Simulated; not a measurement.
# FeNi3 (Pm-3m): relaxation of cell and ions in Python

What cell does FeNi3 (Pm-3m) relax to? Wanted for FeNi3 (Pm-3m): a relaxation of cell and ions.

Computed with an electronic-structure code, driven from Python. Level of theory: DFT PBE, plane waves, PAW.

## Step 1: Starting point

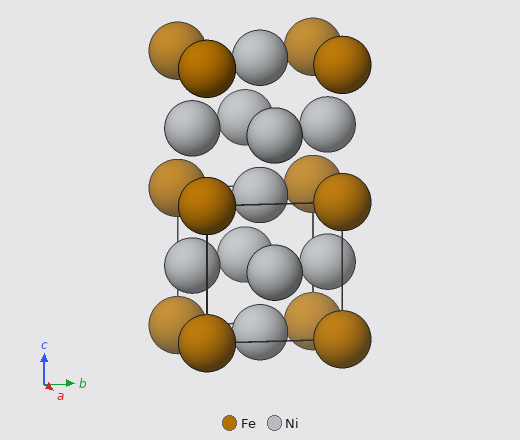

The starting structure, viewed slightly off an axis; iron orange, nickel light grey. 1×1×2 cells are drawn. Atoms on cell faces are repeated.

No structure file is read: the coordinates are typed or built in the script.

## Step 2: The code

File vcrelax.py:

```python
import json

import dft as az
from ase import Atoms
from ase.data import atomic_numbers
from ase.io import write
import numpy as np
import spglib

def edges_and_angles(cell):
    cell = np.asarray(cell)
    a, b, c = np.linalg.norm(cell, axis=1)
    cosines = cell[1] @ cell[2] / (b * c), cell[0] @ cell[2] / (a * c), cell[0] @ cell[1] / (a * b)
    return (a, b, c, *np.degrees(np.arccos(cosines)))

lattice = az.Lattice.of(
    (3.545, 0.0, 0.0),
    (0.0, 3.545, 0.0),
    (0.0, 0.0, 3.545),
)
sites = [
    ("Fe", (0.0, 0.0, 0.0)),
    ("Ni", (0.0, 0.5, 0.5)),
    ("Ni", (0.5, 0.0, 0.5)),
    ("Ni", (0.5, 0.5, 0.0)),
]
structure = az.Crystal(lattice=lattice)
for symbol, position in sites:
    structure = structure.atom(symbol, position)
structure = structure.moments(Fe=2.4, Ni=1.0)

calculation = structure.calculation()
calculation = calculation.occupations("fermi_dirac").spin("collinear")
calculation = calculation.functional("pbe")
calculation = calculation.scf(tolerance=1e-09)
calculation = calculation.kpoints(8, center="gamma").relax(fix_cell=["angles"], stress_tolerance=0.05)
result = calculation.run(threads=1, backend="cpu", events_out="stream.ndjson")
with open("stream.ndjson") as stream:
    events = [json.loads(line) for line in stream]
steps = [e["data"] for e in events if e["event"] == "relax_step"]
data = result.report
for s in steps:
    flag = "" if s["accepted"] else "  (rejected)"
    print("step %2d  E = %.5f eV  largest force component = %.4f eV/A%s" % (s["step"], s["lagrangian_ev"], s["allowed_force_max_ev_ang"], flag))

first, last = steps[0], steps[-1]
symbols = [site.symbol for site in result.lattice.sites]
print(f"energy gained {first['lagrangian_ev'] - last['lagrangian_ev']:.4f} eV in {len(steps) - 1} steps")
for label, vectors in (("before", first["cell_ang"]), ("after", result.lattice.cell_ang)):
    print(label, "a b c (A) {:.4f} {:.4f} {:.4f}  angles {:.2f} {:.2f} {:.2f}".format(*edges_and_angles(vectors)), f" V = {abs(np.linalg.det(vectors)):.3f} A^3")
print("final stress xx yy zz (GPa, compression positive):", np.round(np.diag(data["stress_gpa"]), 3) + 0.0)

relaxed = Atoms(symbols, positions=[site.position_ang for site in result.lattice.sites], cell=result.lattice.cell_ang, pbc=True)
write("relaxed.cif", relaxed, format="cif")

fractions = [site.position_frac for site in result.lattice.sites]
numbers = [atomic_numbers[s] for s in symbols]
for tolerance in (1e-3, 1e-2, 1e-1):
    print(f"space group at {tolerance} A:", spglib.get_spacegroup((result.lattice.cell_ang, fractions, numbers), symprec=tolerance))

print("atom   start x y z (A)              end x y z (A)")
for symbol, a, b in zip(symbols, first["positions_ang"], last["positions_ang"]):
    print(f"{symbol:3s}", " ".join(f"{v:8.4f}" for v in a), "  ", " ".join(f"{v:8.4f}" for v in b))

print("%-22s %14.5f eV" % ("F = E - TS", data["free_energy_ev"]))
print("%-22s %14.5f eV" % ("E", data["internal_energy_ev"]))
print("%-22s %14.5f eV" % ("Harris-Foulkes", data["harris_foulkes_ev"]))
print("%-22s %14.5f eV" % ("Fermi level", data["fermi_energy_ev"]))
```

## Step 3: The calls as engine input

The engine receives this input:

```yaml
crystal:
  lattice:
    - [3.545, 0.0, 0.0]
    - [0.0, 3.545, 0.0]
    - [0.0, 0.0, 3.545]
  atoms:
    - { symbol: Fe, position: [0.0, 0.0, 0.0] }
    - { symbol: Ni, position: [0.0, 0.5, 0.5] }
    - { symbol: Ni, position: [0.5, 0.0, 0.5] }
    - { symbol: Ni, position: [0.5, 0.5, 0.0] }
kpoints:
  mp_grid:
    grid: [8, 8, 8]
    shift: [0.0, 0.0, 0.0]
hamiltonian:
  xc: pbe
magnetization:
  spin_polarized: true
  per_species:
    Fe: 2.4
    Ni: 1.0
scf:
  convergence:
    dr2_threshold: 1.0e-09
  occupations:
    method: fermi_dirac
relax:
  cell:
    stress_tol: 0.05
    fix: [angles]
```

## Step 4: Running it

On the command line:

```sh
$ python vcrelax.py
```

Output:

```text
DeckWarning: basis.ecutwfc = 420 eV, auto-derived from the records' recommended cutoffs: set by Fe (normal level)
DeckWarning: relax.cell: scf.convergence.dr2_threshold = 1e-9 eV is looser than the 4e-10 eV advised for a relaxation that steers and ends on the stress (1e-10 eV for each atom of the cell: 4). What an SCF threshold leaves in a stress goes as its square root, and in the free energy as the threshold itself, and one threshold admits the most on a small cell: of the crystals measured, under no hybrid functional and no lock of the moments, on runs that ended without the residual-converged pass, on stresses that held no estimate of that error, the worst erred by over 100 MPa in a component at 1e-7 eV an atom and by under 5 at 1e-10. Set scf.convergence.dr2_threshold to 4e-10 eV or tighter. The [...]
step  1  E = -22000.05580 eV  largest force component = 0.0000 eV/A
step  2  E = -22000.05580 eV  largest force component = 0.0000 eV/A
step  3  E = -22000.05584 eV  largest force component = 0.0000 eV/A
energy gained 0.0000 eV in 2 steps
before a b c (A) 3.5450 3.5450 3.5450  angles 90.00 90.00 90.00  V = 44.550 A^3
after a b c (A) 3.5453 3.5453 3.5453  angles 90.00 90.00 90.00  V = 44.560 A^3
final stress xx yy zz (GPa, compression positive): [0.032 0.032 0.032]
space group at 0.001 A: Pm-3m (221)
space group at 0.01 A: Pm-3m (221)
space group at 0.1 A: Pm-3m (221)
atom   start x y z (A)              end x y z (A)
Fe    0.0000   0.0000   0.0000      0.0000   0.0000  -0.0000
Ni    0.0000   1.7725   1.7725     -0.0000   1.7726   1.7726
Ni    1.7725   0.0000   1.7725      1.7726  -0.0000   1.7726
Ni    1.7725   1.7725   0.0000      1.7726   1.7726  -0.0000
F = E - TS               -22000.05584 eV
E                        -21999.94822 eV
Harris-Foulkes           -22000.05584 eV
Fermi level                  18.25179 eV
```

(Warnings from the package without file and line, shortened.)

Wall time 32 s (1 thread of Arm Neoverse V1, shared host); peak memory 0.54 GiB.

It wrote relaxed.cif:

```cif
data_image0
_chemical_formula_structural       FeNi3
_chemical_formula_sum              "Fe1 Ni3"
_cell_length_a       3.545250163994547
_cell_length_b       3.545250163994547
_cell_length_c       3.545250163994547
_cell_angle_alpha    90.0
_cell_angle_beta     90.0
_cell_angle_gamma    90.0

_space_group_name_H-M_alt    "P 1"
_space_group_IT_number       1

loop_
  _space_group_symop_operation_xyz
  'x, y, z'

loop_
  _atom_site_type_symbol
  _atom_site_label
  _atom_site_symmetry_multiplicity
  _atom_site_fract_x
  _atom_site_fract_y
  _atom_site_fract_z
  _atom_site_occupancy
  Fe  Fe1       1.0  4.421229340187259e-39  2.2106146700936294e-39  0.0  1.0000
  Ni  Ni1       1.0  0.0  0.5  0.5  1.0000
  Ni  Ni2       1.0  0.5  0.0  0.5  1.0000
  Ni  Ni3       1.0  0.5  0.5  0.0  1.0000
```

## Step 5: The run's own record

The report of the run holds:

| item | value |
| --- | --- |
| SCF cycles in all | 32 |
| k-points solved | 35 |
| plane waves | 895 |
| bands | 46 |
| valence electrons | 70 |
| free energy (eV) | -22000.05584 |
| Fermi level (eV) | 18.252 |
| pressure (GPa; positive when compressed) | 0.03 |

## Step 6: Path of the relaxation

Relaxation path:

```csv
step,energy from step 1 (eV/cell),largest force component (eV/Å),pressure (GPa),volume (Å³)
1,0.0000,0.0000,0.08,44.55
2,0.0000,0.0000,0.04,44.56
3,0.0000,0.0000,0.03,44.56
```

Step 1 is the start. Step 3 repeats the geometry before it on a plane-wave basis chosen anew for that cell, so its energy need not be comparable with the rows above.

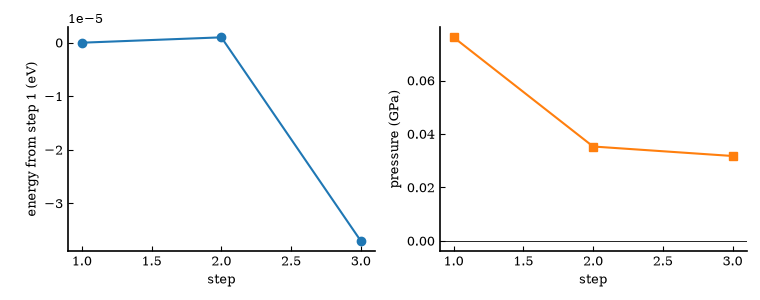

Energy and pressure along the relaxation.

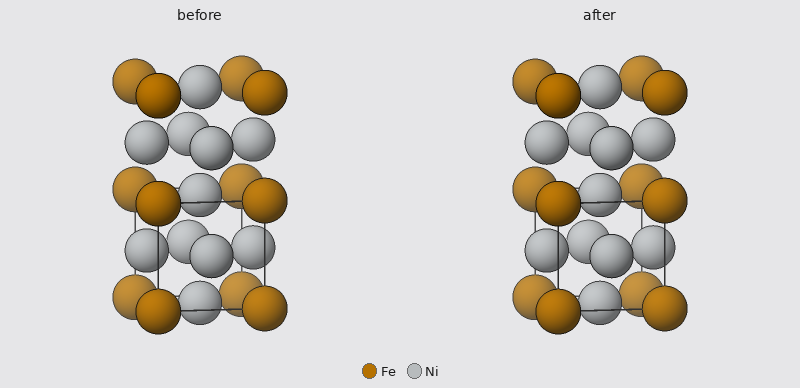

Before and after, at one scale. The change is too small to see at this scale.

|  | before | after | change |
| --- | --- | --- | --- |
| a (Å) | 3.545 | 3.545 | 0.0 % |
| b (Å) | 3.545 | 3.545 | 0.0 % |
| c (Å) | 3.545 | 3.545 | 0.0 % |
| volume (Å³/atom) | 11.14 | 11.14 | 0.0 % |
| shortest distance (Å) | 2.507 | 2.507 | 0.0 % |
| space group (0.01 Å) | Pm-3m | Pm-3m | same |

Forces and stress were held to the start's 48 operations: a distortion of lower symmetry was not tested.

## Step 7: Summary of results

```
                                         quantity                                                                      value
                                      free energy                                        -22000.0558 eV (-5500.0140 eV/atom)
                           moment, net / absolute                                                    4.84 / 5.33 μB per cell
                          moves of the relaxation                                                                          1
energy gained (ahead of the last change of basis)                                                               0.0 meV/atom
                     last largest force component                                                                0.0000 eV/Å
                        relaxed conventional cell  a = 3.545 Å, b = 3.545 Å, c = 3.545 Å, α = 90.00°, β = 90.00°, γ = 90.00°
                           space group at the end                                                                      Pm-3m
```

What this shows: The volume hardly changed, and the space group stayed Pm-3m. Notes:
- Forces vanish by symmetry, so the ions can't move, and the end may be a saddle.
- For a metal this k-point mesh is coarse: on a finer one energies can move by several to tens of meV an atom and pressures by half a GPa or more, differences at one mesh by less.
- Only differences from the Fermi energy are physical; the zero of the scale is a convention.
- Energies along a relaxation are free energies. Rows at an unchanged volume are solved on a plane-wave basis chosen afresh for that cell, so the energy jumps there and such rows are no steps of the walk.
